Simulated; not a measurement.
Single-point calculation of CoPtO2

The run: single-point calculation of CoPtO2 (4 atoms in the cell). Method and program: DFT, PBE, PAW with the program's default frozen-core files, scalar-relativistic, spin-polarised.

The structure derives from a Materials Project entry. It belongs to a series of runs on one base structure; here: stretched by -5 % along [0.0, 0.0, 1.0] at fixed volume; collinear moments without spin-orbit coupling, PAW files.

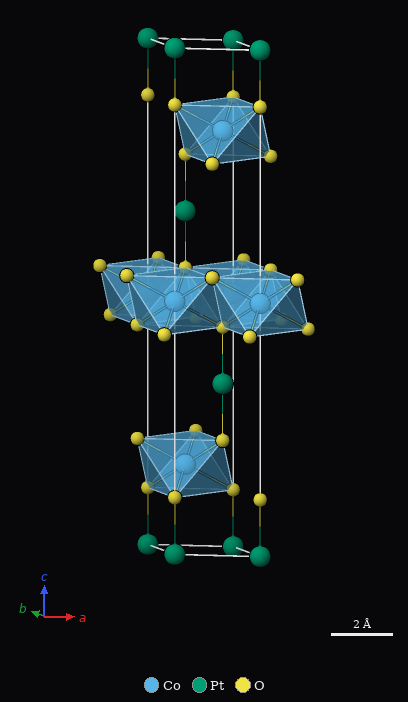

**Figure 1.** The structure as given in the input (polyhedral view of the cell 3 times as large as that of the calculation, set on its symmetry axes, seen slightly off an axis; polyhedra are completed across the faces of the cell). An atom can appear more than once, as a periodic image.

**Key numbers**

| quantity | value |
| --- | --- |
| outcome | converged |
| space group (tolerance 0.01 Å) | R-3m (166) |
| electrons treated | 47 |
| free energy | −18782.1987 eV |
| Fermi energy | 16.348 eV |
| net moment of the cell | 0.00 μB |
| integrated absolute moment | 0.00 μB |
| pressure | 12.97 GPa |
| largest force (length of the vector) | 1.474 eV/Å |
| hardware | 2 threads of Arm Neoverse V2, 24 GiB of memory available, shared host |
| wall time | 19 s (CPU time 37 s) |
| peak memory | 0.51 GiB |

**Remarks**

Warnings of the run: some starting moments were not kept. Spin–orbit coupling is left out, which matters for Pt.

**The input**
```yaml
crystal:
  lattice:
    - [1.4489583625, 0.8365565006, 5.6424196539]
    - [-1.4489583625, 0.8365565006, 5.6424196539]
    - [0.0, -1.6731130012, 5.6424196539]
  atoms:
    - { symbol: Co, position: [0.5, 0.5, 0.5], spin: 2.0 }
    - { symbol: Pt, position: [0.0, 0.0, 0.0], spin: 0.6 }
    - { symbol: O, position: [0.88775597, 0.88775597, 0.88775597] }
    - { symbol: O, position: [0.11224403, 0.11224403, 0.11224403] }
magnetization:
  spin_polarized: true
kpoints:
  mp_grid: { grid: [11, 11, 11] }
scf:
  occupations: { method: fermi_dirac, width: 0.05 }
  lower_state_search: "off"
hamiltonian:
  xc: pbe
  pseudopotentials: { kind: paw }
output:
  forces: true
  stress: true
  eigenvalues: true
```

Run as:
```bash
dft run input.yaml --threads 2 --pin off --max-ram 6144MiB --backend cpu --events-out ev --progress --plain --runs-dir out
```

**The program's output**
```
basis.fft_grid_basis auto: the FFT boxes are laid along the combinations [[1, 0, -1], [0, 1, -1], [0, 0, 1]] of the cell's own vectors, 2.898, 2.898 and 5.885 Å long. The dense box has 20×20×40 points. Along the cell's own vectors, as sized, it would have 40×40×40, 4.00 times as many. Of the 12 symmetry operations that the crystal satisfies within crystal.symmetry.tolerance (time reversal apart; of a slab, those that keep its plane) the dense box along the cell's own vectors carries 12, and the one as laid loses 8 of those. basis.fft_grid_basis: typed keeps the cell's own vectors: state it where this run's energies or levels are differenced outside the engine with another run's, or held beside a run that keeps those vectors.
Engine: dft, aarch64-unknown-linux-gnu
Pseudopotentials: kind: paw
Pseudopotential: Co, paw, valence charge 17, recommended cutoff 420 eV (normal), Co.paw
Pseudopotential: Pt, paw, valence charge 18, recommended cutoff 420 eV (normal), Pt.paw
Pseudopotential: O, paw, valence charge 6, recommended cutoff 420 eV (normal), O.paw
Functional definition: PBE
  parameter kappa = 0.804
  parameter beta = 0.06672455060314922
  exchange = pbe_x(kappa = kappa, mu = beta*pi^2/3)
  correlation = pbe_c(beta = beta)
Crystal: 4 atoms, lattice volume = 41.036 Å³
Basis set: ecut = 420 eV, 793 PW (Γ), FFT grids on a1−a3, a2−a3, a3, exchange–correlation on 40×40×80 points (8 copies of the dense FFT grid, shifted against one another)
Bands: 30, of which v1, the nominal top of the filled ones, is band 24 counted from 1 (23 counted from 0)
Symmetry: 12 space group operations
Space group: R-3m (ITA 166), of the structure as read, at distance tolerance 3.4e-5 Å
Magnetic group: BNS 166.97 (UNI 1327), of the structure as read, at distance tolerance 3.4e-5 Å
k-points: 146 of 1331
Non-local potential: Co, projectors of the file, l = 0: 3, l = 1: 2, l = 2: 3, l = 3: 1
Non-local potential: Pt, projectors of the file, l = 0: 3, l = 1: 2, l = 2: 2, l = 3: 1
Non-local potential: O, projectors of the file, l = 0: 2, l = 1: 2, l = 2: 1
PAW form: soft (Blöchl's): semilocal exchange-correlation on the pseudo side does not see the compensation charge
PAW one-centre angular grid: Co, 590 points (default); XC on 64 Gauss nodes
PAW one-centre angular grid: Pt, 590 points (default); XC on 64 Gauss nodes
PAW one-centre angular grid: O, 110 points (default); XC on 64 Gauss nodes
Initial density: superposition of atomic densities (chi_scale 0.1, normalization cell, long waves kept (reshape's long-wave potential 0.21 eV rms))
Starting moments: Σ|m| = 2.6 μB on 2 of 4 sites
Initial wavefunctions: pseudopotential atomic-orbital guess
Functional: x = pbe(κ = 0.804, μ = 0.2195149727645171), c = pbe(β = 0.06672455060314922)
SCF iter   1: F=—  HF=-18787.568388 eV  |F-HF|=—  |Δ(HF+E_count)|=         —  Δρ=3.25e-1 (↑1.43e-1 ↓3.25e-1)  dr2=1.01e2  dr2_m=4.36e0  M=0.704 μB ∫|m|=0.717 μB  β_m=0.30  ethr=3.10e-3  ⟨swp⟩=5.5  Hψ=31291  notcnv=0
preconditioner: auto → Kerker (q_TF=auto, 2.791 Å⁻¹)  [metal: Δε(μ)=0.006 eV  Ē_g=12.461 eV  σ=0.050 eV  W_gap=0.03  n_scr=16 (ndim 8)  ℏωp=32.3 eV  f_vac=0.000  D(μ)=2.39/eV (n_scr^D=28)]
spin=Collinear: Kerker preconditioning applied to the charge; magnetization (m = ρ↑ − ρ↓) channel mixes plain (no charge-response kernel on spin).
SCF iter   2: F=—  HF=-18784.502208 eV  |F-HF|=—  |Δ(HF+E_count)|=    3.07e0  Δρ=1.98e-1 (↑1.98e-1 ↓1.46e-1)  dr2=3.62e1  dr2_m=5.15e-1  M=1.012 μB ∫|m|=1.127 μB  β_m=0.30  ethr=3.10e-3  ⟨swp⟩=3.8  Hψ=22215  notcnv=0  defer=212
SCF iter   3: F=—  HF=-18782.002633 eV  |F-HF|=—  |Δ(HF+E_count)|=    2.50e0  Δρ=9.02e-2 (↑9.02e-2 ↓8.45e-2)  dr2=9.69e-1  dr2_m=2.23e0  M=0.078 μB ∫|m|=0.487 μB  β_m=0.30  ethr=3.10e-3  ⟨swp⟩=3.0  Hψ=20327  notcnv=0  defer=226
SCF iter   4: F=—  HF=-18782.013498 eV  |F-HF|=—  |Δ(HF+E_count)|=   1.09e-2  Δρ=7.21e-2 (↑7.21e-2 ↓6.32e-2)  dr2=4.46e-1  dr2_m=1.39e0  M=0.018 μB ∫|m|=0.393 μB  β_m=0.30  ethr=2.06e-3  ⟨swp⟩=2.0  Hψ=12571  notcnv=0  defer=287
SCF iter   5: F=—  HF=-18782.167860 eV  |F-HF|=—  |Δ(HF+E_count)|=   1.54e-1  Δρ=5.52e-2 (↑5.52e-2 ↓4.04e-2)  dr2=3.50e-1  dr2_m=7.79e-1  M=0.009 μB ∫|m|=0.323 μB  β_m=0.30  ethr=9.49e-4  ⟨swp⟩=3.0  Hψ=17350  notcnv=0  defer=289
SCF iter   6: F=—  HF=-18782.135599 eV  |F-HF|=—  |Δ(HF+E_count)|=   3.23e-2  Δρ=3.96e-2 (↑3.96e-2 ↓2.99e-2)  dr2=6.36e-2  dr2_m=4.49e-1  M=0.008 μB ∫|m|=0.264 μB  β_m=0.30  ethr=7.45e-4  ⟨swp⟩=2.8  Hψ=16307  notcnv=0  defer=279
SCF iter   7: F=—  HF=-18782.160783 eV  |F-HF|=—  |Δ(HF+E_count)|=   2.52e-2  Δρ=2.90e-2 (↑2.90e-2 ↓2.41e-2)  dr2=3.01e-2  dr2_m=2.62e-1  M=0.007 μB ∫|m|=0.216 μB  β_m=0.30  ethr=1.35e-4  ⟨swp⟩=2.0  Hψ=9646  notcnv=0  defer=279
Mixer restart at iter 7: flushing history
spin-set hold released at iteration 7 (site moments contracting): the magnetisation degrees of freedom join the quasi-Newton model from the next iteration; the mixer history was flushed
SCF iter   8: F=—  HF=-18782.174920 eV  |F-HF|=—  |Δ(HF+E_count)|=   1.41e-2  Δρ=2.07e-2 (↑2.02e-2 ↓2.07e-2)  dr2=8.46e-3  dr2_m=1.56e-1  M=0.004 μB ∫|m|=0.178 μB  β_m=0.65  ethr=6.40e-5  ⟨swp⟩=1.5  Hψ=9116  notcnv=0  defer=279
SCF iter   9: F=—  HF=-18782.223218 eV  |F-HF|=—  |Δ(HF+E_count)|=   4.83e-2  Δρ=1.69e-2 (↑1.69e-2 ↓1.07e-2)  dr2=2.38e-1  dr2_m=3.77e-3  M=0.000 μB ∫|m|=0.050 μB  β_m=0.48  ethr=1.80e-5  ⟨swp⟩=2.5  Hψ=17825  notcnv=0  defer=278
SCF iter  10: F=—  HF=-18782.198528 eV  |F-HF|=—  |Δ(HF+E_count)|=   2.47e-2  Δρ=2.41e-3 (↑1.54e-3 ↓2.41e-3)  dr2=1.95e-3  dr2_m=9.62e-4  M=-0.001 μB ∫|m|=0.037 μB  β_m=0.66  ethr=1.80e-5  ⟨swp⟩=2.1  Hψ=18604  notcnv=0  defer=359
SCF iter  11: F=—  HF=-18782.198957 eV  |F-HF|=—  |Δ(HF+E_count)|=   4.29e-4  Δρ=9.23e-4 (↑7.94e-4 ↓9.23e-4)  dr2=3.10e-4  dr2_m=2.25e-4  M=-0.001 μB ∫|m|=0.019 μB  β_m=0.83  ethr=4.15e-6  ⟨swp⟩=1.5  Hψ=9359  notcnv=0  defer=355
SCF iter  12: F=—  HF=-18782.199136 eV  |F-HF|=—  |Δ(HF+E_count)|=   1.78e-4  Δρ=5.71e-4 (↑5.71e-4 ↓5.53e-4)  dr2=4.94e-4  dr2_m=1.76e-6  M=-0.000 μB ∫|m|=0.002 μB  β_m=0.92  ethr=6.59e-7  ⟨swp⟩=2.0  Hψ=14926  notcnv=0  defer=355
SCF iter  13: F=—  HF=-18782.199116 eV  |F-HF|=—  |Δ(HF+E_count)|=   1.96e-5  Δρ=3.41e-4 (↑3.39e-4 ↓3.41e-4)  dr2=1.77e-4  dr2_m=1.54e-7  M=-0.000 μB ∫|m|=0.000 μB  β_m=0.75  ethr=6.59e-7  ⟨swp⟩=1.0  Hψ=8405  notcnv=0  defer=355
SCF iter  14: F=—  HF=-18782.199098 eV  |F-HF|=—  |Δ(HF+E_count)|=   1.82e-5  Δρ=5.76e-5 (↑5.76e-5 ↓3.79e-5)  dr2=4.16e-6  dr2_m=9.90e-8  M=0.000 μB ∫|m|=0.000 μB  β_m=0.88  ethr=3.76e-7  ⟨swp⟩=1.6  Hψ=8594  notcnv=0  defer=355
SCF iter  15: F=—  HF=-18782.198656 eV  |F-HF|=—  |Δ(HF+E_count)|=   4.42e-4  Δρ=2.86e-5 (↑1.92e-5 ↓2.86e-5)  dr2=1.04e-6  dr2_m=9.81e-8  M=0.000 μB ∫|m|=0.000 μB  β_m=0.89  ethr=8.85e-9  ⟨swp⟩=2.0  Hψ=13791  notcnv=0  defer=355
SCF iter  16: F=—  HF=-18782.198656 eV  |F-HF|=—  |Δ(HF+E_count)|=   7.46e-8  Δρ=1.70e-5 (↑1.41e-5 ↓1.70e-5)  dr2=3.24e-7  dr2_m=4.13e-9  M=0.000 μB ∫|m|=0.000 μB  β_m=0.94  ethr=2.22e-9  ⟨swp⟩=2.3  Hψ=13108  notcnv=0  defer=355
iter 17 did not close the SCF: its close was put off for a magnetic moment that had not settled (scf_convergence_deferred on its scf_iter line)
SCF iter  17: F=-18782.198656 eV  HF=-18782.198656 eV  |F-HF|=1.53e-8  |Δ(HF+E_count)|=   1.61e-8  Δρ=3.38e-6 (↑3.38e-6 ↓2.99e-6)  dr2=1.80e-8  dr2_m=3.28e-10  M=0.000 μB ∫|m|=0.000 μB  β_m=0.97  ethr=2.13e-10  ⟨swp⟩=7.9  Hψ=33565  notcnv=0
SCF iter  18: F=-18782.198656 eV  HF=-18782.198656 eV  |F-HF|=6.18e-11  |Δ(HF+E_count)|=  6.44e-10  Δρ=4.93e-7 (↑4.93e-7 ↓4.50e-7)  dr2=1.81e-10  dr2_m=4.07e-11  M=-0.000 μB ∫|m|=0.000 μB  ethr=3.83e-11  ⟨swp⟩=2.0  Hψ=22276  notcnv=0
WARN: the starting moments were not kept: the SCF closed with an absolute magnetisation of 6.7e-6 μB, where they sum to 2.6 μB in size (2 sites). That is at most 0.1 of that sum. Measured as dr2_m measures the in/out step, that magnetisation stands 3.0e-11 eV from none, at or under the dr2_threshold of 1.0e-7 eV: it is no larger than a step whose dr2_m would equal this threshold. The system may hold no moment; this SCF shows only that its start led to no more than that. To try another start: raise the starting moments (crystal.atoms[].spin, magnetization.per_species, magnetization.initial_magnetization, or on a non-collinear deck that types none of these the spinor_matrix: blocks that start its atoms; where the total moment is fixed, keep their sum and leave initial_magnetization as it is; typed ones take the place of any that the run laid by itself, positive ones on a crystal's lanthanoids without a Hubbard term where scf.initial_density.shell_occupations: [] is typed) or, if the notice of its spin-set hold's release reads "site moments contracting" or "site moments show no strong build", lengthen the hold (scf.mixing.spin_hold: { on: { confirm: 4 } }). Each may lead to a state that holds a moment. A second SCF, from the converged charge density, with the starting moments and any scf.initial_density.shell_occupations laid on it anew, would have followed, and was not run: the deck does not ask for one (magnetization.retry_lost_moments is false, the default). To let it run, set magnetization.retry_lost_moments: true and run the deck again, where that key's refused combinations let it; where memory then withholds it, that run's warning says so.
SCF 1 converged in 18 iterations: F = -18782.198656 eV  dr2 = 1.81e-10
  greatest PAW one-centre occupation: 1.000 electrons in one spin orbital (limit 2), on the Co atom at site 0 (counted from 0), in its partial waves of l = 1
```

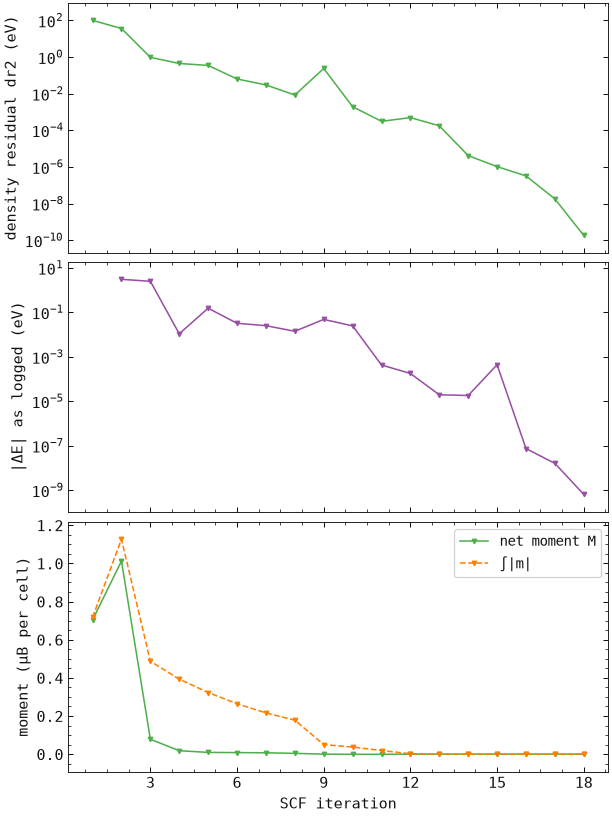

**Figure 2.** Convergence of the self-consistent field: density residual dr2, size of the energy change and magnetic moment against the SCF iteration. The residual comes down, with one marked jump up, by a factor of about 30, at step 9. The net moment goes from 0.7 to 0.0 μB per cell, and ∫|m| falls to zero.

```
SCF converged after 18 iterations
Magnetization: -0.0000 μB (23.5000 up, 23.5000 down)
Absolute magnetization: 0.0000 μB (∫|ρ↑−ρ↓|, with the PAW one-centre terms)
Spin contamination: 0.0000 ħ² per cell (⟨S²⟩ above its minimum at these occupations)
Per-site moments (μB) at R_I (Å): [(1.8894953884815542e-6, 0.7878603762343768), (-8.282312739645843e-7, 0.7837433021198646), (-6.613469881015268e-7, 0.7837433021198654), (-6.613469880820727e-7, 0.7837433021198646)]
Free energy (F): -18782.198656 eV
Harris-Foulkes:  -18782.198656 eV  (|F-HF|=6.18e-11)
Internal energy: -18782.196966 eV  (E = F + TS)
E sigma→0 (E₀):  -18782.197811 eV
Entropy (-TS):   -0.001691 eV (-0.423 meV/atom)
Fermi energy:    16.348129 eV
--- Per-component energies (eV) ---
  E_band       = -471.644465
  E_kinetic    = 1441.346973
  E_local      = -5664.491865  (includes V_loc(G=0)·N_el)
  E_nonlocal   = 753.214323
  E_hartree    = 2269.187576
  E_xc         = -566.917179
  E_vxc        = -694.636806  (∫ρ·V_xc dr)
  E_paw        = -11284.310794  (= ΣΔE_a)
  E_vpaw       = -845.457814  (= ΣTr[D̂ρ^β])
  E_aug_tail   = 0.005007  (compensation charges beyond the density's cutoff)
  E_ewald      = -5730.231006
  E_smearing   = -0.001691  (= −TS)
  E_closure    = 0.000000  (closes the sum)
  Σ components = -18782.198656   (vs F -18782.198656, Δ=0.00e0)
--- Forces (eV/Å), atoms counted from 1 ---
  atom   1  Co     0.00000000     0.00000000     0.00000000
  atom   2  Pt    -0.00000000     0.00000000     0.00000000
  atom   3  O      0.00000000    -0.00000000    -1.47439265
  atom   4  O      0.00000000     0.00000000     1.47439265
  max |Σ_I F_I| component: 4.44e-16 eV/Å
--- Stress (GPa, compression-positive) ---
       -0.656374       0.000000      -0.000000
        0.000000      -0.656374       0.000000
        0.000000       0.000000      40.222057
  P = ⅓ Tr σ = 12.9698 GPa (129.698 kbar)
--- Band table (eV; the first three rows and the last of 292) ---
  k-point 0 ↑: bands = ["-82.1107", "-78.9110", "-42.2478", "-42.2478", "-42.0859", "-36.8392", "-36.0101", "-36.0101", "-5.1913", "-3.0093", "6.7273", "9.6940", "9.7566", "9.7566", "12.2170", "13.0326", "13.0326", "13.4483", "13.4483", "14.5810", "14.5810", "15.0441", "15.0441", "15.4722", "18.6996", "18.6996", "20.4791", "21.9059", "26.0511", "29.1898"]
  k-point 1 ↑: bands = ["-82.1098", "-78.9106", "-42.2526", "-42.2490", "-42.0852", "-36.8372", "-36.0274", "-36.0144", "-5.1035", "-3.0125", "6.8265", "9.5402", "9.7997", "9.9015", "12.3548", "12.6301", "12.7825", "13.3680", "13.6517", "14.4537", "14.5807", "15.1049", "15.2340", "15.4947", "18.5159", "18.6097", "20.6237", "22.3748", "26.2117", "29.5592"]
  k-point 2 ↑: bands = ["-82.1074", "-78.9094", "-42.2652", "-42.2520", "-42.0832", "-36.8318", "-36.0735", "-36.0260", "-4.8574", "-3.0255", "7.0916", "9.1164", "9.9206", "10.3416", "11.7827", "12.2897", "12.5155", "13.2377", "14.1633", "14.2481", "14.6029", "15.1984", "15.5699", "15.5922", "18.1217", "18.3833", "20.9291", "23.4861", "26.6798", "30.4209"]
  k-point 145 ↓: bands = ["-82.1098", "-78.9106", "-42.2526", "-42.2490", "-42.0851", "-36.8374", "-36.0274", "-36.0144", "-4.6924", "-3.6400", "8.8400", "9.1205", "9.9570", "10.0767", "10.5663", "11.5816", "11.8696", "13.3479", "13.6455", "14.8724", "14.9279", "15.8136", "16.0274", "16.0767", "17.9299", "18.0434", "21.6009", "22.1075", "25.5397", "29.1928"]
```

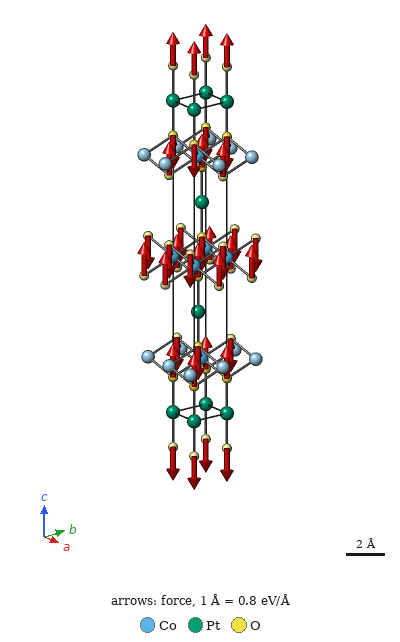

**Figure 3.** Forces on the atoms as red arrows (ball-and-stick view of the cell 3 times as large as that of the calculation, set on its symmetry axes, seen slightly off an axis; neighbours outside the cell are drawn fainter). The largest act on O3, O4 (1.47 eV/Å). Atoms are counted from 1 in the order of the input and aren't labelled in the picture. The geometry is not a stationary point of this energy.
